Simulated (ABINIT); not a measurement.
# Converging GW for SrNiF6 (R-3m) in ABINIT, part 2 of 2

Aim: raise bands and screening cutoff together for SrNiF6 (R-3m) and follow gap and time.

ABINIT 10.8.3; LDA and many-body steps on it, plane waves. Known limits of the many-body steps: not at the basis limit; no spin polarisation; d states lean on the start; no spin-orbit coupling; coarse k mesh.

So far. Step 3 (Screening, 2×2×2 mesh, 54 bands, screening to 62.6 eV): Local fields lower ε∞ by 19 %. On a Γ-centred mesh this coarse the value itself is usually too large, while a short band sum pulls it down. Step 4 (54 bands, 62.6 eV): The gap on the mesh goes from 0.99 eV to 3.91 eV, a correction of +2.92 eV.

### Step 6. 98 bands, 114.3 eV

This step: G0W0 on LDA, plane waves, norm-conserving pseudopotentials.

run.abi reads:

```
acell 3*1.0 Angstrom
rprim 
  3.536999999979 2.042087902112 2.218666666700
  -3.536999999979 2.042087902112 2.218666666700
  -0.000000000000 -4.084175804224 2.218666666700
ntypat 3
znucl 38 28 9
natom 8
typat 1 2 3 3 3 3 3 3
xred 
  0.500000000000 0.500000000000 0.500000000000
  0.000000000000 0.000000000000 0.000000000000
  0.276000000000 0.916000000000 0.276000000000
  0.276000000000 0.276000000000 0.916000000000
  0.916000000000 0.276000000000 0.276000000000
  0.724000000000 0.084000000000 0.724000000000
  0.084000000000 0.724000000000 0.724000000000
  0.724000000000 0.724000000000 0.084000000000
pp_dirpath "pseudos"
pseudos "Sr.upf, Ni.upf, F.upf"
ecut 45
ngkpt 2 2 2
nshiftk 1
shiftk 0 0 0
kptopt 1
chksymbreak 0
istwfk *1
occopt 1
irdwfk 1
optdriver 4
nband 98
gwcalctyp 0
ecutsigx 45
symsigma 1
nkptgw 2
kptgw 
  0.5000000000 0.5000000000 0.0000000000
  0.0000000000 0.0000000000 0.0000000000
bdgw 
  34 37
  34 37
ecuteps 4.2
irdscr 1
ppmodel 1
indata_prefix "in"
outdata_prefix "out"
tmpdata_prefix "tmp"
```

Started as:

```bash
OMP_NUM_THREADS=1 mpirun -n 4 abinit run.abi > log
```

Numbers of over 12 decimals in the logs are rounded to 6 here.

The log of the run:

```text
.Version 10.8.3 of ABINIT. v10.8.2 released Aug 2026.

 Symmetries : space group R-3 m (#166); Bravais hR (rhombohedral)
[... echo of the input left out ...]
== DATASET  1 ==================================================================
-   mpi_nproc: 4, omp_nthreads: 1 (-1 if OMP is not activated)

--- !DatasetInfo
iteration_state: {dtset: 1, }
dimensions: {natom: 8, nkpt: 4, mband: 98, nsppol: 1, nspinor: 1, nspden: 1, mpw: 9384, }
cutoff_energies: {ecut:  45.0, pawecutdg:  -1.0, }
electrons: {nelect:   7.00000000E+01, charge:   0.00000000E+00, occopt:   1.00000000E+00, tsmear:   1.00000000E-02, }

 SIGMA: Calculation of the GW corrections

 Based on a program developped by R.W. Godby, V. Olevano, G. Onida, and L. Reining.
 Incorporated in ABINIT by V. Olevano, G.-M. Rignanese, and M. Torrent.
.Using double precision arithmetic ; gwpc =  8

[... cell and pseudopotentials left out ...]
--------------------------------------------------------------------------------

 ==== K-mesh for the wavefunctions ====
 Number of points in the irreducible wedge :     4
[... list of points left out ...]
 Together with 12 symmetry operations and time-reversal symmetry
 yields     8 points in the full Brillouin Zone.

 ==== Q-mesh for screening function ====
 Number of points in the irreducible wedge :     4
[... list of points left out ...]
 Together with 12 symmetry operations and time-reversal symmetry
 yields     8 points in the full Brillouin Zone.

 vcoul_init : cutoff-mode = AUXILIARY_FUNCTION
 q-points for optical limit:   1
     1)      0.000010    0.000020    0.000030
 setmesh: FFT mesh size selected  =    54x   54x   54
          total number of points  =       157464

 Number of electrons calculated from density =   70.0000; Expected =   70.0000
[...]
number of omega for Sigma on real axis              0
 max omega for Sigma on real axis  [eV]           0.00
 zcut for avoiding poles [eV]                     0.10

 EPSILON^-1 parameters (SCR file):
 dimension of the eps^-1 matrix on file            255
 dimension of the eps^-1 matrix used               255
 number of plane-waves for wavefunctions          9349
 number of bands                                    98
 number of q-points in IBZ                           4
 number of frequencies                               2
 number of real frequencies                          1
 number of imag frequencies                          1

 matrix elements of self-energy operator (all in [eV])

 Perturbative Calculation

--- !SelfEnergy_ee
iteration_state: {dtset: 1, }
kpoint     : [   0.500,    0.500,    0.000, ]
spin       : 1
KS_gap     :    0.998
QP_gap     :    3.475
Delta_QP_KS:    2.477
data: !SigmaeeData |
     Band     E0 <VxcDFT>   SigX SigC(E0)      Z dSigC/dE  Sig(E)    E-E0       E
       34   0.848 -28.619 -36.983   7.884   0.719  -0.391 -28.964  -0.345   0.503
       35   1.426 -27.598 -36.027   7.740   0.737  -0.358 -28.105  -0.507   0.918
       36   2.424 -28.643 -23.759  -2.209   0.736  -0.358 -26.673   1.970   4.394
[...]
--- !SelfEnergy_ee
iteration_state: {dtset: 1, }
kpoint     : [   0.000,    0.000,    0.000, ]
spin       : 1
KS_gap     :    1.370
QP_gap     :    4.123
Delta_QP_KS:    2.753
data: !SigmaeeData |
     Band     E0 <VxcDFT>   SigX SigC(E0)      Z dSigC/dE  Sig(E)    E-E0       E
[...]
36   2.418 -28.617 -23.697  -2.237   0.737  -0.358 -26.640   1.977   4.395
       37   2.418 -28.617 -23.697  -2.237   0.737  -0.358 -26.640   1.977   4.395

== END DATASET(S) ==============================================================
================================================================================

 -outvars: echo values of variables after computation  --------
           etotal      0.0000000000E+00
            nband          98
             nkpt           4
          spgroup         166
 [... the other variables as echoed above ...]

 Calculation completed.
```

Wall time 12 s (4 MPI ranks of Arm Neoverse N1, shared host); peak memory 0.98 GiB.

Numbers from this step:

| Quantity | Value |
| --- | --- |
| G0W0 gap on the points computed | 3.476 eV |
| starting gap on the mesh | 0.9919 eV |
| k of the valence top | 0.5, 0.5, 0 |
| k of the conduction bottom | 0.5, 0.5, 0 |
| Z at the valence top | 0.737 |
| Z at the conduction bottom | 0.736 |
| least direct G0W0 gap on the computed points | 3.476 eV |

Against G0W0 in ABINIT (2×2×2 mesh, 54 bands, screening to 62.6 eV, Godby-Needs plasmon pole), the gap moves by −0.436 eV.

### Step 7. Screening, 2×2×2 mesh, 191 bands, screening to 176.9 eV

This step: RPA screening on LDA, plane waves, norm-conserving pseudopotentials.

run.abi: that of step 6 with these lines changed.

```diff
@@ -29,17 +29,8 @@
 irdwfk 1
-optdriver 4
-nband 98
-gwcalctyp 0
-ecutsigx 45
-symsigma 1
-nkptgw 2
-kptgw 
-  0.5000000000 0.5000000000 0.0000000000
-  0.0000000000 0.0000000000 0.0000000000
-bdgw 
-  34 37
-  34 37
-ecuteps 4.2
-irdscr 1
-ppmodel 1
+optdriver 3
+nband 191
+ecuteps 6.5
+inclvkb 2
+awtr 1
+symchi 1
 indata_prefix "in"
```

The log of the run:

```text
.Version 10.8.3 of ABINIT. v10.8.2 released Aug 2026.

 Symmetries : space group R-3 m (#166); Bravais hR (rhombohedral)
[... echo of the input left out ...]
== DATASET  1 ==================================================================
-   mpi_nproc: 4, omp_nthreads: 1 (-1 if OMP is not activated)

--- !DatasetInfo
iteration_state: {dtset: 1, }
dimensions: {natom: 8, nkpt: 4, mband: 191, nsppol: 1, nspinor: 1, nspden: 1, mpw: 9384, }
cutoff_energies: {ecut:  45.0, pawecutdg:  -1.0, }
[...]
--------------------------------------------------------------------------------
[... chi0 elements left out ...]
 For q-point:  0.000010 0.000020 0.000030
  dielectric constant =   3.6384
  dielectric constant without local fields =   4.6351

  Average fulfillment of the sum rule on Im[epsilon] for q-point    1 :     52.40  [%]
[... wings left out ...]
  q-point number  2        q = ( 0.500000, 0.000000, 0.000000) [r.l.u.]
--------------------------------------------------------------------------------
[... chi0 elements left out ...]
  Average fulfillment of the sum rule on Im[epsilon] for q-point    2 :     57.93  [%]

 [... 2 further q-points ...]
```

The job ended after 2.3 min (4 MPI ranks; peak memory 1.6 GiB; 9.2 min of CPU time).

Numbers from this step:

- ε∞ with local fields, on this mesh, along the program's q direction: 3.638
- the same without local fields: 4.635
- plasma frequency: 31.68 eV
- plane waves in the screening matrix: 515

### Step 8. 191 bands, 176.9 eV

This step: G0W0 on LDA, plane waves, norm-conserving pseudopotentials.

run.abi: that of step 7 with these lines changed.

```diff
@@ -29,8 +29,17 @@
 irdwfk 1
-optdriver 3
+optdriver 4
 nband 191
+gwcalctyp 0
+ecutsigx 45
+symsigma 1
+nkptgw 2
+kptgw 
+  0.5000000000 0.5000000000 0.0000000000
+  0.0000000000 0.0000000000 0.0000000000
+bdgw 
+  34 37
+  34 37
 ecuteps 6.5
-inclvkb 2
-awtr 1
-symchi 1
+irdscr 1
+ppmodel 1
 indata_prefix "in"
```

The log of the run:

```text
.Version 10.8.3 of ABINIT. v10.8.2 released Aug 2026.

 Symmetries : space group R-3 m (#166); Bravais hR (rhombohedral)
[... echo of the input left out ...]
== DATASET  1 ==================================================================
-   mpi_nproc: 4, omp_nthreads: 1 (-1 if OMP is not activated)

--- !DatasetInfo
iteration_state: {dtset: 1, }
dimensions: {natom: 8, nkpt: 4, mband: 191, nsppol: 1, nspinor: 1, nspden: 1, mpw: 9384, }
cutoff_energies: {ecut:  45.0, pawecutdg:  -1.0, }
[...]
Band     E0 <VxcDFT>   SigX SigC(E0)      Z dSigC/dE  Sig(E)    E-E0       E
[...]
36   2.418 -28.617 -23.697  -2.295   0.750  -0.334 -26.649   1.968   4.386
       37   2.418 -28.617 -23.697  -2.295   0.750  -0.334 -26.649   1.968   4.386

== END DATASET(S) ==============================================================
================================================================================

 -outvars: echo values of variables after computation  --------
           etotal      0.0000000000E+00
            nband         191
             nkpt           4
          spgroup         166
 [... the other variables as echoed above ...]

 Calculation completed.
```

The job ended after 48 s (4 MPI ranks; peak memory 1.3 GiB).

This step gave:

| Quantity | Value |
| --- | --- |
| G0W0 gap on the points computed | 3.489 eV |
| starting gap on the mesh | 0.9919 eV |
| k of the valence top | 0.5, 0.5, 0 |
| k of the conduction bottom | 0, 0, 0 |
| least direct G0W0 gap on the computed points | 3.490 eV |

Against G0W0 in ABINIT (2×2×2 mesh, 98 bands, screening to 114.3 eV, Godby-Needs plasmon pole), the gap moves by +0.013 eV.

### Step 9. Side by side

Times are wall times on 4 MPI ranks of Arm Neoverse N1, shared host, good to a factor of about two. A run's time includes the screening step that it read.

```tsv
run	mesh	bands	screening cutoff (eV)	DFT gap (eV)	gap on the mesh (eV)	direct (eV)	ε∞ used	time
54 bands, 62.6 eV	2×2×2	54	62.6	0.992	3.912	3.912	3.51	25 s
98 bands, 114.3 eV	2×2×2	98	114.3	0.992	3.476	3.476	3.67	64 s
191 bands, 176.9 eV	2×2×2	191	176.9	0.992	3.489	3.490	3.64	3.1 min
```

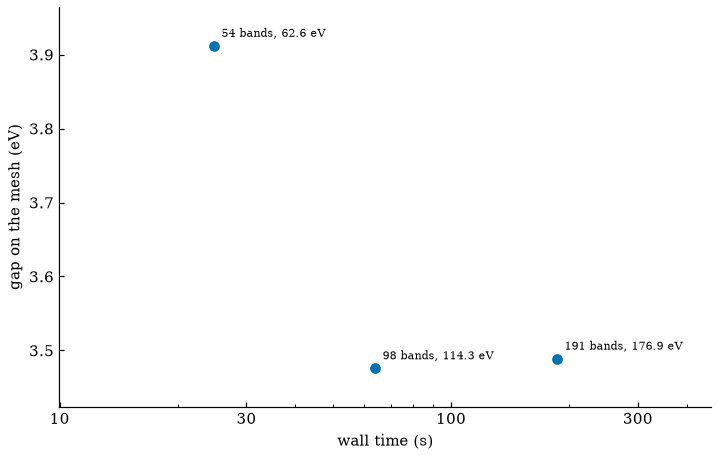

Result against wall time.

### Step 10. What came out

```json
{"54 bands, 62.6 eV": "3.912 eV", "98 bands, 114.3 eV": "3.476 eV", "191 bands, 176.9 eV": "3.489 eV", "known limits": "not at the basis limit; no spin polarisation; d states lean on the start; no spin-orbit coupling; coarse k mesh"}
```

What this shows: From the first rung to the last the gap moves by −0.42 eV for 7.5 times the time. The gap turns back along the series, so no limit is drawn from it. In the G0W0 runs levels were corrected at 2 k points alone, so a gap called «on the mesh» is the least over those, and an edge elsewhere would be missed. The 2×2×2 mesh is coarse for this cell, which bears on the long-range parts of exchange and screening. The runs have no spin polarisation. For a closed low-spin shell that is the natural state; where a d or f shell is open it is a constraint, and the gap is then not the crystal's own. With d states at the gap, one-shot GW leans hard on its start. The many-body steps are scalar-relativistic: spin-orbit coupling is not in them.

[Paths, hosts, dates, memory and timing lines, banners, echoed tables and standing remarks are left out of the program output.]

[Logs are printed without paths, hosts, clocks, repeated set-up lines and the standing remarks that a program may print on its own settings, such as how far it seeks lower states.]

[Runs of the session that timed out or met a known fault of the program may be left out.]

[Hosts, paths, dates, database ids (printed as entryN), source tags and the programs' standing remarks are cut or masked in the printed files.]

[G0W0 gaps are taken among the corrected bands and points alone; a level outside them can change the order at an edge.]

[Where the unnamed code stands beside ABINIT at settings called matched, ABINIT's density can come from a denser mesh and the files from another edition; pairs whose starting gaps differed by over 0.03 eV were left out, so agreement reads better than it is.]
